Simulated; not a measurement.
**SiC (singlet): wave-function methods side by side, cc-pVTZ**

Aim: climb from Hartree-Fock through coupled cluster and multireference methods for SiC (singlet) at one geometry and basis, and see what each rung misses.

The runs use an electronic-structure code, Gaussian basis; cc-pVTZ, core rule «outside noble gas», up to 6 orbitals frozen.

To be run: UHF; CCSD(T) on RHF; CCSD(T) on UHF; BCCD(T) on RHF; CISD; CCSDT(Q) on RHF; CCSDT(Q) on UHF; CCSDTQ on RHF; CASSCF and MRCISD+Q, 8 electrons in 8 orbitals; CASSCF and NEVPT2, 8 electrons in 8 orbitals.

4 further runs of the same task are left out: 4 set aside as unsound or not needed.

## Step 1: What is computed

The geometry is a PBE0/def2-TZVP stationary point (not a proven minimum).

2 atoms, charge 0, spin multiplicity 1.

Atoms are counted from 1 here; the program's logs count them from 0.

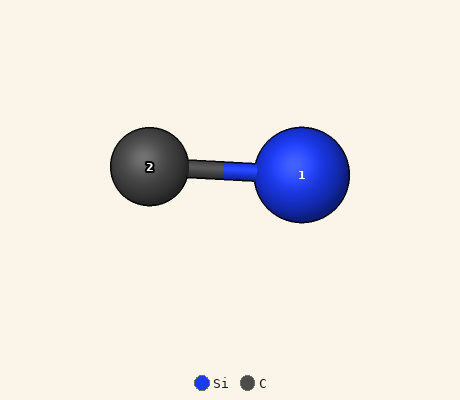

The geometry (silicon blue, carbon dark grey); atoms are numbered from 1 in the order of the file.

Geometry (Å):

```mol
CSi
  3D, bonds by distance, orders not assigned

  2  1  0  0  0  0  0  0  0  0999 V2000
    0.0000    0.0000    0.0000 Si  0  0
    0.0000    0.0000    1.6358 C   0  0
  1  2  8  0
M  END
```

In the tables R marks a restricted determinant and U an unrestricted one; 'valence' is the active space of 8 electrons in 8 orbitals; energies count from the table's Hartree-Fock row.

## Step 2: UHF

Contents of in.yaml:

```yaml
crystal:
  periodic: [false, false, false]
  atoms:
    - {symbol: Si, position_ang: [0.000000, 0.000000, 0.000000]}
    - {symbol: C, position_ang: [0.000000, 0.000000, 1.635786]}
basis:
  gaussian: {orbitals: cc-pVTZ}
magnetization: {spin_polarized: true, initial_magnetization: 0}
hamiltonian: {xc: hf}
output: {orbitals: {seedname: orbitals}}
```

On the command line:

```bash
dft run in.yaml --threads 1 --pin off --events-out ev --progress --plain --max-ram 2816MiB --backend cpu
```

Output:

```text
Functional definition: HF
  name "HF"
  cite "Fock, Z. Phys. 61, 126 (1930) doi:10.1007/BF01340294"
  parent pbe
  exchange = exact_x
  correlation = 0
572 factors; their error is unknown
mean field evaluation 1: about -8883.2188 eV, gradient 1.6e1 eV
mean field evaluation 2: about -8882.2227 eV, gradient 2.1e1 eV
mean field evaluation 4: about -8885.1911 eV, gradient 1.0e0 eV
mean field evaluation 8: about -8885.2518 eV, gradient 3.7e-2 eV
mean field evaluation 16: about -8885.7482 eV, gradient 2.0e0 eV
mean field evaluation 32: about -8887.5781 eV, gradient 3.1e-4 eV
mean field evaluation 64: about -8885.4542 eV, gradient 1.8e-5 eV
mean field evaluation 96: about -8887.5368 eV, gradient 3.3e-1 eV
mean field evaluation 128: about -8887.5725 eV, gradient 4.6e-2 eV
mean field evaluation 160: about -8887.4688 eV, gradient 1.1e0 eV
mean field evaluation 192: about -8887.5544 eV, gradient 1.6e-2 eV
mean field evaluation 224: about -8887.3974 eV, gradient 1.7e-1 eV
mean field evaluation 256: about -8887.5512 eV, gradient 8.4e-2 eV
mean field evaluation 288: about -8887.5330 eV, gradient 3.4e-1 eV
mean field evaluation 320: about -8887.4260 eV, gradient 8.3e-1 eV
mean field evaluation 352: about -8877.3019 eV, gradient 1.4e1 eV
mean field -8887.57805488 eV, -326.6124693000 hartree, gradient 5.8e-6 eV, S^2 1.342736; 13 other end points of the search recorded, 0 dependent functions left out
reference -8887.57805488 eV, -326.6124693000 hartree; 10, 10 occupied and 54, 54 virtual orbitals, 572 factors
Total energy: -8887.57805488 eV, -326.6124693000 hartree
```

Run time: 2.9 s. Hardware: 1 thread of AMD EPYC 7R13, shared host.

From the report: ⟨S²⟩ of the determinant 1.343 (pure singlet: 0.00). The determinant is far from a pure spin state, so its energy mixes those of several spin states (harmless only where they are near-degenerate, as at dissociation).

The unrestricted solution breaks the spin symmetry, so the restricted determinant is unstable here.

## Step 3: CCSD(T) on RHF

Contents of in.yaml:

```yaml
crystal:
  periodic: [false, false, false]
  atoms:
    - {symbol: Si, position_ang: [0.000000, 0.000000, 0.000000]}
    - {symbol: C, position_ang: [0.000000, 0.000000, 1.635786]}
basis:
  gaussian: {orbitals: cc-pVTZ}
magnetization: {spin_polarized: false}
correlation: {method: ccsd_t, electrons: outside_noble_gas}
```

The command is unchanged.

Output (excerpt; [...] marks lines left out):

```text
Functional definition: HF
  name "HF"
  cite "Fock, Z. Phys. 61, 126 (1930) doi:10.1007/BF01340294"
  parent pbe
[...]
386 factors; integrals over basis functions are off by at most 1.5e-3 eV
[...]
mean field -8885.98634306 eV, -326.5539749696 hartree, gradient 5.7e-10 eV, S^2 0.000000; 10 other end points of the search recorded, 0 dependent functions left out; unrestricted orbitals would lower it
[...]
determinant -8885.98634306 eV, -326.5539749696 hartree, with singles and doubles -8892.43799276 eV, -326.7910687230 hartree
determinant -8885.45448957 eV, -326.5344297142 hartree, with singles and doubles -8893.16282626 eV, -326.8177058627 hartree
[...]
unrestricted determinant -8887.57835503 eV, -326.6124803303 hartree, S^2 1.3427
6 core orbitals not correlated: weight in the atoms' cores, before any rotation towards them, 1.000 or more for the frozen orbitals, at most 0.000 for the correlated occupied ones
reference -8885.45448957 eV, -326.5344297142 hartree; 4, 4 occupied and 54, 54 virtual orbitals, 386 factors
second order -6.99215872 eV of doubles, -0.00000000 eV of singles
cycle   1  -7.55509575 eV  change   -3.5e-1 eV  update   3.5e-2
[...]
cycle  13  -7.60460876 eV  change   -6.4e-6 eV  update   3.4e-6
perturbative correction -0.71630011 eV, -0.0263235436 hartree
Total energy: -8893.77539844 eV, -326.8402174751 hartree
```

Wall time 4 s (1 thread of AMD EPYC 7R13, shared host).

From the report: correlation -8.3209 eV; T1 0.076; largest double amplitude 0.14.

## Step 4: CCSD(T) on UHF

Changes to in.yaml since step 3:

```diff
@@ -7,3 +7,3 @@
   gaussian: {orbitals: cc-pVTZ}
-magnetization: {spin_polarized: false}
+magnetization: {spin_polarized: true, initial_magnetization: 0}
 correlation: {method: ccsd_t, electrons: outside_noble_gas}
```

The command is unchanged.

Output (excerpt; [...] marks lines left out):

```text
Functional definition: HF
  name "HF"
  cite "Fock, Z. Phys. 61, 126 (1930) doi:10.1007/BF01340294"
  parent pbe
[...]
386 factors; integrals over basis functions are off by at most 1.5e-3 eV
[...]
mean field -8887.57835503 eV, -326.6124803305 hartree, gradient 2.9e-6 eV, S^2 1.342737; 32 other end points of the search recorded, 0 dependent functions left out
determinant -8887.57835503 eV, -326.6124803305 hartree, with singles and doubles -8893.54313618 eV, -326.8316819946 hartree
determinant -8887.55463108 eV, -326.6116084912 hartree, with singles and doubles -8893.56634844 eV, -326.8325350295 hartree
determinant -8887.55003412 eV, -326.6114395560 hartree, with singles and doubles -8893.55755506 eV, -326.8322118788 hartree
determinant -8887.13976794 eV, -326.5963625521 hartree, with singles and doubles -8892.97170584 eV, -326.8106823169 hartree
[...]
determinant -8887.55003412 eV, -326.6114395560 hartree, with singles and doubles -8893.51565520 eV, -326.8306720870 hartree
determinant -8886.51559081 eV, -326.5734244656 hartree, with singles and doubles -8893.35798502 eV, -326.8248778148 hartree
[...]
6 core orbitals not correlated: weight in the atoms' cores, before any rotation towards them, 1.000 or more for the frozen orbitals, at most 0.000 for the correlated occupied ones
reference -8887.55463108 eV, -326.6116084914 hartree; 4, 4 occupied and 54, 54 virtual orbitals, 386 factors
second order -4.94004137 eV of doubles, -0.00000000 eV of singles
cycle   1  -5.97654772 eV  change    2.7e-6 eV  update   4.4e-5
[...]
cycle   3  -5.97654789 eV  change    8.0e-8 eV  update   8.3e-6
perturbative correction -0.44658114 eV, -0.0164115544 hartree
WARN: the results are in doubt because among natural orbitals full CI differs from the method by +0.216 eV
Total energy: -8893.97776012 eV, -326.8476541296 hartree
In doubt: among natural orbitals full CI differs from the method by +0.216 eV
```

It took 29 s on 1 thread of AMD EPYC 7R13, shared host.

From the report: ⟨S²⟩ of the determinant 1.189 (pure singlet: 0.00); correlation -6.4231 eV; T1 0.083; largest double amplitude 0.11. The determinant is far from a pure spin state, so its energy mixes those of several spin states (harmless only where they are near-degenerate, as at dissociation). Mind the lines of doubt at the end of the log.

## Step 5: BCCD(T) on RHF

Contents of in.yaml:

```yaml
crystal:
  periodic: [false, false, false]
  atoms:
    - {symbol: Si, position_ang: [0.000000, 0.000000, 0.000000]}
    - {symbol: C, position_ang: [0.000000, 0.000000, 1.635786]}
basis:
  gaussian: {orbitals: cc-pVTZ}
magnetization: {spin_polarized: false}
correlation: {method: bccd_t, electrons: outside_noble_gas}
```

Launched as before.

Output (excerpt; [...] marks lines left out):

```text
Functional definition: HF
  name "HF"
  cite "Fock, Z. Phys. 61, 126 (1930) doi:10.1007/BF01340294"
  parent pbe
[...]
386 factors; integrals over basis functions are off by at most 1.5e-3 eV
[...]
mean field -8885.98634306 eV, -326.5539749696 hartree, gradient 5.7e-10 eV, S^2 0.000000; 10 other end points of the search recorded, 0 dependent functions left out; unrestricted orbitals would lower it
[...]
determinant -8885.98634306 eV, -326.5539749696 hartree, with singles and doubles -8892.43799276 eV, -326.7910687230 hartree
determinant -8885.45448957 eV, -326.5344297142 hartree, with singles and doubles -8893.16282626 eV, -326.8177058627 hartree
[...]
unrestricted determinant -8887.57835503 eV, -326.6124803303 hartree, S^2 1.3427
6 core orbitals not correlated: weight in the atoms' cores, before any rotation towards them, 1.000 or more for the frozen orbitals, at most 0.000 for the correlated occupied ones
reference -8885.45448957 eV, -326.5344297142 hartree; 4, 4 occupied and 54, 54 virtual orbitals, 386 factors
second order -6.99215872 eV of doubles, -0.00000000 eV of singles
cycle   1  -7.36136030 eV  change   -1.5e-1 eV  update   6.5e-2
[...]
cycle  14  -7.47798966 eV  change    8.3e-6 eV  update   2.3e-6
perturbative correction -0.83069985 eV, -0.0305276563 hartree
WARN: the results are in doubt because among natural orbitals full CI differs from the method by -0.114 eV
Total energy: -8893.76317908 eV, -326.8397684219 hartree
In doubt: among natural orbitals full CI differs from the method by -0.114 eV
```

Wall time 5.5 s (1 thread of AMD EPYC 7R13, shared host).

From the report: correlation -8.3087 eV; largest double amplitude 0.15. Mind the lines of doubt at the end of the log.

## Step 6: CISD

Contents of in.yaml:

```yaml
crystal:
  periodic: [false, false, false]
  atoms:
    - {symbol: Si, position_ang: [0.000000, 0.000000, 0.000000]}
    - {symbol: C, position_ang: [0.000000, 0.000000, 1.635786]}
basis:
  gaussian: {orbitals: cc-pVTZ}
correlation: {active_space: {ras: {orbitals: [4, 0, 54], electrons: 8, max_holes: 2, max_particles: 2}, fixed_orbitals: true}}
```

Launched as before.

Output (excerpt; [...] marks lines left out):

```text
Functional definition: HF
  name "HF"
  cite "Fock, Z. Phys. 61, 126 (1930) doi:10.1007/BF01340294"
  parent pbe
[...]
386 factors; integrals over basis functions are off by at most 1.5e-3 eV
[...]
mean field -8885.98634306 eV, -326.5539749696 hartree, gradient 5.7e-10 eV, S^2 0.000000; 10 other end points of the search recorded, 0 dependent functions left out
reference -8885.98634306 eV, -326.5539749696 hartree; 10, 10 occupied and 54, 54 virtual orbitals, 386 factors
state -8891.78805717 eV, -326.7671840307 hartree
Total energy: -8891.78805717 eV, -326.7671840307 hartree
```

It took 2 s on 1 thread of AMD EPYC 7R13, shared host.

From the report: 17,363 determinants.

## Step 7: CCSDT(Q) on RHF

Contents of in.yaml:

```yaml
crystal:
  periodic: [false, false, false]
  atoms:
    - {symbol: Si, position_ang: [0.000000, 0.000000, 0.000000]}
    - {symbol: C, position_ang: [0.000000, 0.000000, 1.635786]}
basis:
  gaussian: {orbitals: cc-pVTZ}
magnetization: {spin_polarized: false}
correlation: {method: ccsdt_q, electrons: outside_noble_gas}
```

Same command.

Output (excerpt; [...] marks lines left out):

```text
Functional definition: HF
  name "HF"
  cite "Fock, Z. Phys. 61, 126 (1930) doi:10.1007/BF01340294"
  parent pbe
[...]
744 factors; integrals over basis functions are off by at most 1.6e-7 eV
[...]
mean field -8885.98635172 eV, -326.5539752880 hartree, gradient 4.8e-10 eV, S^2 0.000000; 11 other end points of the search recorded, 0 dependent functions left out; unrestricted orbitals would lower it
[...]
determinant -8885.98635172 eV, -326.5539752880 hartree, with singles and doubles -8892.43802314 eV, -326.7910698392 hartree
determinant -8885.45450105 eV, -326.5344301364 hartree, with singles and doubles -8893.16285670 eV, -326.8177069816 hartree
[...]
unrestricted determinant -8887.57836743 eV, -326.6124807861 hartree, S^2 1.3427
6 core orbitals not correlated: weight in the atoms' cores, before any rotation towards them, 1.000 or more for the frozen orbitals, at most 0.000 for the correlated occupied ones
reference -8885.45450105 eV, -326.5344301364 hartree; 4, 4 occupied and 54, 54 virtual orbitals, 744 factors
second order -6.99218145 eV of doubles, -0.00000000 eV of singles
cycle   1  -6.78899127 eV  change    2.0e-1 eV  update   1.9e-1
[...]
cycle  21  -8.31910183 eV  change    5.5e-7 eV  update   6.5e-7
perturbative correction -0.13238355 eV, -0.0048650057 hartree
Total energy: -8893.90598644 eV, -326.8450164955 hartree
```

Run time: 25 s. Hardware: 1 thread of AMD EPYC 7R13, shared host; peak memory 0.4 GiB.

From the report: correlation -8.4515 eV; T1 0.083; largest double amplitude 0.19.

(Continued in part 2 of 2.)
